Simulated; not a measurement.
**BBrH4N2: single points with varied inputs**

Aim: run BBrH4N2 under a spread of inputs, and see what each costs and gives.

Computed with an electronic-structure code, Gaussian basis. Level: the settings change from run to run.

## (1) The molecule

An earlier PBE0-D4 in a triple-zeta def2 set relaxation fixed the geometry.

SMILES `NB(N)Br`, 8 atoms, charge 0, spin multiplicity 1.

Atoms are counted from 1 here; the program's logs count them from 0.

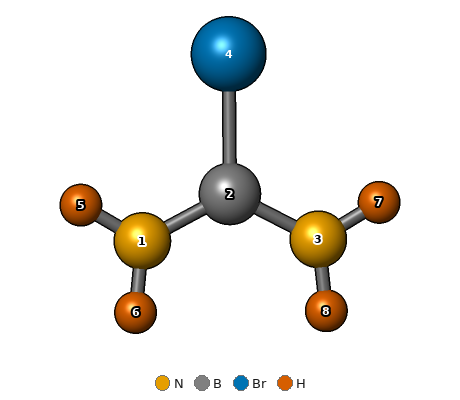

The structure; nitrogen amber, boron grey, bromine blue, hydrogen orange; atoms are numbered from 1 in the order of the file.

## (2) B97M-V/aug-cc-pVDZ

The input, in.yaml:

```yaml
crystal:
  periodic: [false, false, false]
  atoms:
    - {symbol: N, position_ang: [-0.115343, 1.262087, 0.002810]}
    - {symbol: B, position_ang: [-0.239010, -0.111357, -0.247669]}
    - {symbol: N, position_ang: [0.529987, -1.113496, 0.359575]}
    - {symbol: Br, position_ang: [-1.589434, -0.673124, -1.545588]}
    - {symbol: H, position_ang: [-0.691151, 1.940967, -0.458810]}
    - {symbol: H, position_ang: [0.547132, 1.649307, 0.650993]}
    - {symbol: H, position_ang: [0.402690, -2.084843, 0.145551]}
    - {symbol: H, position_ang: [1.247328, -0.926742, 1.037436]}
basis:
  gaussian: {orbitals: aug-cc-pVDZ}
hamiltonian: {xc: {name: B97M-V}}
output: {forces: true}
```

On the command line:

```sh
$ dft run in.yaml --threads 2 --pin off --events-out ev --progress --plain --max-ram 32768MiB --backend cpu
```

The program printed:

```text
Functional definition: B97M-V
  name "B97M-V"
  cite "Mardirossian & Head-Gordon, J. Chem. Phys. 142, 074111 (2015) doi:10.1063/1.4907719"
  cite "Becke, J. Chem. Phys. 107, 8554 (1997) doi:10.1063/1.475007"
  cite "Vydrov & Van Voorhis, J. Chem. Phys. 133, 244103 (2010) doi:10.1063/1.3521275"
  # Of w^i u^j: cxij and so on, Table III.
  parameter cx00 = 1.000
  parameter cx01 = 1.308
  parameter cx02 = 1.901
  parameter cx10 = 0.416
  parameter cx11 = 3.070
  parameter css00 = 1.000
  parameter css02 = -1.855
  parameter css10 = -5.668
  parameter css32 = -20.497
  parameter css42 = -20.364
  parameter cos00 = 1.000
  parameter cos01 = 1.573
  parameter cos03 = -6.298
  parameter cos10 = 2.535
  parameter cos32 = -6.427
  parameter b = 6.0
  parameter c = 0.01
  gx(w, u) = cx00 + cx01*u + cx02*u^2 + (cx10 + cx11*u)*w
  gss(w, u) = css00 + css02*u^2 + css10*w + (css32*w^3 + css42*w^4)*u^2
  gos(w, u) = cos00 + cos01*u + cos03*u^3 + cos10*w + cos32*w^3*u^2
  exchange = spin_sum(e_x_unif_s*gx(b97_w, b97_u_x))
  correlation = spin_sum(e_c_pw_mod_same_spin*gss(b97_w, b97_u_same))
      + integral(e_c_pw_mod_opposite_spin*gos(b97_w_opposite, b97_u_opposite)) + vv10(b, c)
1368 factors; their error is unknown
mean field evaluation 1: about -73743.8677 eV, gradient 8.4e1 eV
mean field evaluation 2: about -73676.3458 eV, gradient 1.5e2 eV
mean field evaluation 4: about -73758.0585 eV, gradient 1.4e1 eV
mean field evaluation 8: about -73758.5229 eV, gradient 1.6e-1 eV
mean field evaluation 16: about -73758.4745 eV, gradient 6.9e-5 eV
mean field -73758.47447308 eV, -2710.5739415962 hartree, gradient 2.2e-5 eV, S^2 0.000000; 0 other end points of the search recorded, 0 dependent functions left out
the calculation of the forces begins
reference -73758.47455810 eV, -2710.5739447205 hartree; 29, 29 occupied and 112, 112 virtual orbitals, 1368 factors
Total energy: -73758.47455810 eV, -2710.5739447205 hartree
Atom 0 at    -0.115343     1.262087     0.002810 Å, force    -0.021211     0.078047    -0.011396 eV/Å
Atom 1 at    -0.239010    -0.111357    -0.247669 Å, force    -0.049799    -0.020865    -0.048626 eV/Å
Atom 2 at     0.529987    -1.113496     0.359575 Å, force     0.021212    -0.077933     0.011859 eV/Å
Atom 3 at    -1.589434    -0.673124    -1.545588 Å, force    -0.009681    -0.003991    -0.009083 eV/Å
Atom 4 at    -0.691151     1.940967    -0.458810 Å, force     0.039229     0.001264     0.036212 eV/Å
Atom 5 at     0.547132     1.649307     0.650993 Å, force    -0.012611     0.022686    -0.009404 eV/Å
Atom 6 at     0.402690    -2.084843     0.145551 Å, force     0.031888     0.028318     0.032139 eV/Å
Atom 7 at     1.247328    -0.926742     1.037436 Å, force     0.000972    -0.027526    -0.001701 eV/Å
Dipole moment:     0.435575     0.181197     0.418643 e Å
```

Run time: 11 s. Hardware: 2 threads, shared host.

Largest force 0.082 eV/Å, dipole 3.03 D.

## (3) wB97M-V/pcseg-2

Set apart from the defaults: multiplicity 3.

in.yaml, as its differences from that of step 2:

```diff
@@ -12,4 +12,4 @@
 basis:
-  gaussian: {orbitals: aug-cc-pVDZ}
-hamiltonian: {xc: {name: B97M-V}}
-output: {forces: true}
+  gaussian: {orbitals: pcseg-2}
+magnetization: {spin_polarized: true, initial_magnetization: 2}
+hamiltonian: {xc: {name: wB97M-V}}
```

Same command.

The program printed:

```text
Functional definition: wB97M-V
  name "wB97M-V"
  cite "Mardirossian & Head-Gordon, J. Chem. Phys. 144, 214110 (2016) doi:10.1063/1.4952647"
  cite "Becke, J. Chem. Phys. 107, 8554 (1997) doi:10.1063/1.475007"
  cite "Vydrov & Van Voorhis, J. Chem. Phys. 133, 244103 (2010) doi:10.1063/1.3521275"
  # Of w^i u^j: cxij and so on, Table III.
  parameter omega = 0.3/bohr
  parameter cx = 0.15
  parameter cx01 = 1.007
  parameter cx10 = 0.259
  parameter css00 = 0.443
  parameter css04 = -1.437
  parameter css10 = -4.535
  parameter css20 = -3.390
  parameter css43 = 4.278
  parameter cos00 = 1.000
  parameter cos10 = 1.358
  parameter cos20 = 2.924
  parameter cos21 = -8.812
  parameter cos60 = -1.390
  parameter cos61 = 9.142
  parameter b = 6.0
  parameter c = 0.01
  gx(w, u) = 1 - cx + cx01*u + cx10*w
  gss(w, u) = css00 + css04*u^4 + css10*w + css20*w^2 + css43*w^4*u^3
  gos(w, u) = cos00 + cos10*w + (cos20 + cos21*u)*w^2 + (cos60 + cos61*u)*w^6
  exchange = spin_sum(e_x_unif_sr(omega)*gx(b97_w, b97_u_x)) + cx*exact_x_sr(omega) + exact_x_lr(omega)
  correlation = spin_sum(e_c_pw_mod_same_spin*gss(b97_w, b97_u_same))
      + integral(e_c_pw_mod_opposite_spin*gos(b97_w_opposite, b97_u_opposite)) + vv10(b, c)
1067 factors; their error is unknown
238 factors; integrals over basis functions are off by at most 1.8e-5 eV
mean field evaluation 1: about -73748.6632 eV, gradient 5.3e1 eV
mean field evaluation 2: about -73738.5805 eV, gradient 7.0e1 eV
mean field evaluation 4: about -73760.1666 eV, gradient 3.9e0 eV
mean field evaluation 8: about -73760.3496 eV, gradient 5.3e-1 eV
mean field evaluation 16: about -73760.6373 eV, gradient 8.9e-2 eV
mean field evaluation 32: about -73760.7422 eV, gradient 1.4e0 eV
mean field evaluation 64: about -73761.9182 eV, gradient 1.7e-5 eV
mean field -73761.91824511 eV, -2710.7004978839 hartree, gradient 1.7e-5 eV, S^2 2.019151; 12 other end points of the search recorded, 0 dependent functions left out
reference -73761.91828744 eV, -2710.7004994396 hartree; 30, 28 occupied and 159, 161 virtual orbitals, 1067 factors
Total energy: -73761.91828744 eV, -2710.7004994396 hartree
```

Run time: 2.1 min. Hardware: 2 threads, shared host; peak memory 1.1 GiB.

⟨S²⟩ 2.019.

## (4) wB97X-V/aug-pcseg-2

This run has the search for lower states set to full.

in.yaml, as its differences from that of step 3:

```diff
@@ -12,4 +12,4 @@
 basis:
-  gaussian: {orbitals: pcseg-2}
-magnetization: {spin_polarized: true, initial_magnetization: 2}
-hamiltonian: {xc: {name: wB97M-V}}
+  gaussian: {orbitals: aug-pcseg-2}
+hamiltonian: {xc: {name: wB97X-V}}
+scf: {lower_state_search: full}
```

The command is unchanged.

The program printed:

```text
Functional definition: wB97X-V
  name "wB97X-V"
  cite "Mardirossian & Head-Gordon, Phys. Chem. Chem. Phys. 16, 9904 (2014) doi:10.1039/C3CP54374A"
  cite "Becke, J. Chem. Phys. 107, 8554 (1997) doi:10.1063/1.475007"
  cite "Vydrov & Van Voorhis, J. Chem. Phys. 133, 244103 (2010) doi:10.1063/1.3521275"
  parameter omega = 0.3/bohr
  parameter cx = 0.167
  parameter cx1 = 0.603
  parameter cx2 = 1.194
  parameter css0 = 0.556
  parameter css1 = -0.257
  parameter cos0 = 1.219
  parameter cos1 = -1.850
  parameter b = 6.0
  parameter c = 0.01
  exchange = spin_sum(e_x_unif_sr(omega)*poly(b97_u_x, 1 - cx, cx1, cx2)) + cx*exact_x_sr(omega) + exact_x_lr(omega)
  correlation = spin_sum(e_c_pw_same_spin*poly(b97_u_same, css0, css1))
      + integral(e_c_pw_opposite_spin*poly(b97_u_opposite, cos0, cos1)) + vv10(b, c)
1248 factors; their error is unknown
529 factors; integrals over basis functions are off by at most 1.8e-5 eV
mean field evaluation 1: about -73758.8212 eV, gradient 6.5e1 eV
mean field evaluation 2: about -73760.3522 eV, gradient 5.7e1 eV
mean field evaluation 4: about -73766.4709 eV, gradient 1.1e0 eV
mean field evaluation 8: about -73766.7046 eV, gradient 3.5e-1 eV
mean field evaluation 16: about -73766.7047 eV, gradient 2.2e-5 eV
mean field -73766.70472982 eV, -2710.8763979526 hartree, gradient 2.2e-5 eV, S^2 0.000000; 0 other end points of the search recorded, 0 dependent functions left out
reference -73766.70472666 eV, -2710.8763978365 hartree; 29, 29 occupied and 260, 260 virtual orbitals, 1248 factors
Total energy: -73766.70472666 eV, -2710.8763978365 hartree
```

It took 24 s on 2 threads, shared host; peak memory 0.94 GiB.

## (5) BHLYP/aug-pcseg-2

Options: charge -1, multiplicity 2.

in.yaml, as its differences from that of step 4:

```diff
@@ -13,3 +13,5 @@
   gaussian: {orbitals: aug-pcseg-2}
-hamiltonian: {xc: {name: wB97X-V}}
-scf: {lower_state_search: full}
+total_charge: -1
+magnetization: {spin_polarized: true, initial_magnetization: 1}
+hamiltonian: {xc: {name: BHLYP}}
+output: {forces: true}
```

Same command.

The program printed:

```text
Functional definition: BHLYP
  name "BHLYP"
  cite "Becke, J. Chem. Phys. 98, 1372 (1993) doi:10.1063/1.464304"
  cite "Becke, Phys. Rev. A 38, 3098 (1988) doi:10.1103/PhysRevA.38.3098"
  cite "Lee, Yang & Parr, Phys. Rev. B 37, 785 (1988) doi:10.1103/PhysRevB.37.785"
  parameter a = 0.5
  exchange = (1 - a)*b88_x + a*exact_x
  correlation = lyp_c
1374 factors; their error is unknown
mean field evaluation 1: about -73766.3099 eV, gradient 3.3e1 eV
mean field evaluation 2: about -73765.9779 eV, gradient 3.4e1 eV
mean field evaluation 4: about -73770.6248 eV, gradient 8.2e-1 eV
mean field evaluation 8: about -73771.4628 eV, gradient 5.8e-1 eV
mean field evaluation 16: about -73771.4636 eV, gradient 1.4e-3 eV
mean field evaluation 32: about -73771.2036 eV, gradient 1.8e0 eV
a density is far from that of the atoms, so the factors are made again for it
1805 factors; integrals over basis functions are off by at most 7.4e-4 eV
mean field evaluation 64: about -73771.4649 eV, gradient 1.3e-5 eV
mean field -73771.46491767 eV, -2711.0513316294 hartree, gradient 1.9e-5 eV, S^2 0.750036; 0 other end points of the search recorded, 0 dependent functions left out
the calculation of the forces begins
reference -73771.46503750 eV, -2711.0513360333 hartree; 30, 29 occupied and 259, 260 virtual orbitals, 1805 factors
Total energy: -73771.46503750 eV, -2711.0513360333 hartree
Atom 0 at    -0.115343     1.262087     0.002810 Å, force    -0.149997    -0.043092    -0.141424 eV/Å
Atom 1 at    -0.239010    -0.111357    -0.247669 Å, force     0.611078     0.254034     0.586396 eV/Å
Atom 2 at     0.529987    -1.113496     0.359575 Å, force    -0.140204    -0.077492    -0.136838 eV/Å
Atom 3 at    -1.589434    -0.673124    -1.545588 Å, force    -0.257199    -0.106954    -0.246966 eV/Å
Atom 4 at    -0.691151     1.940967    -0.458810 Å, force     0.237047    -0.196833     0.198240 eV/Å
Atom 5 at     0.547132     1.649307     0.650993 Å, force    -0.183098    -0.131464    -0.181772 eV/Å
Atom 6 at     0.402690    -2.084843     0.145551 Å, force     0.092721     0.334002     0.118648 eV/Å
Atom 7 at     1.247328    -0.926742     1.037436 Å, force    -0.210348    -0.032201    -0.196285 eV/Å
Dipole moment:    -1.759956    -0.732130    -1.691495 e Å
```

Run time: 2 min. Hardware: 2 threads, shared host; peak memory 1.7 GiB.

Largest force 0.884 eV/Å, ⟨S²⟩ 0.750.

## (6) B3LYP/cc-pVTZ

in.yaml, as its differences from that of step 5:

```diff
@@ -12,6 +12,3 @@
 basis:
-  gaussian: {orbitals: aug-pcseg-2}
-total_charge: -1
-magnetization: {spin_polarized: true, initial_magnetization: 1}
-hamiltonian: {xc: {name: BHLYP}}
-output: {forces: true}
+  gaussian: {orbitals: cc-pVTZ}
+hamiltonian: {xc: {name: B3LYP}}
```

The command is unchanged.

The program printed:

```text
Functional definition: B3LYP
  name "B3LYP"
  cite "Stephens, Devlin, Chabalowski & Frisch, J. Phys. Chem. 98, 11623 (1994) doi:10.1021/j100096a001"
  cite "Becke, Phys. Rev. A 38, 3098 (1988) doi:10.1103/PhysRevA.38.3098"
  cite "Lee, Yang & Parr, Phys. Rev. B 37, 785 (1988) doi:10.1103/PhysRevB.37.785"
  cite "Vosko, Wilk & Nusair, Can. J. Phys. 58, 1200 (1980) doi:10.1139/p80-159"
  parameter a0 = 0.2
  parameter ax = 0.72
  parameter ac = 0.81
  exchange = (1 - a0 - ax)*slater_x + ax*b88_x + a0*exact_x
  correlation = (1 - ac)*vwn_rpa_c + ac*lyp_c
1206 factors; their error is unknown
mean field evaluation 1: about -73762.9330 eV, gradient 8.2e1 eV
mean field evaluation 2: about -73748.9556 eV, gradient 1.1e2 eV
mean field evaluation 4: about -73774.9055 eV, gradient 3.8e0 eV
mean field evaluation 8: about -73774.9328 eV, gradient 4.9e-2 eV
mean field evaluation 16: about -73775.1071 eV, gradient 1.7e-5 eV
mean field -73775.10714533 eV, -2711.1851810271 hartree, gradient 1.7e-5 eV, S^2 0.000000; 0 other end points of the search recorded, 0 dependent functions left out
reference -73775.10737308 eV, -2711.1851893969 hartree; 29, 29 occupied and 160, 160 virtual orbitals, 1206 factors
Total energy: -73775.10737308 eV, -2711.1851893969 hartree
```

Run time: 3.8 s. Hardware: 2 threads, shared host; peak memory 0.36 GiB.

(Continued in part 2 of 2.)
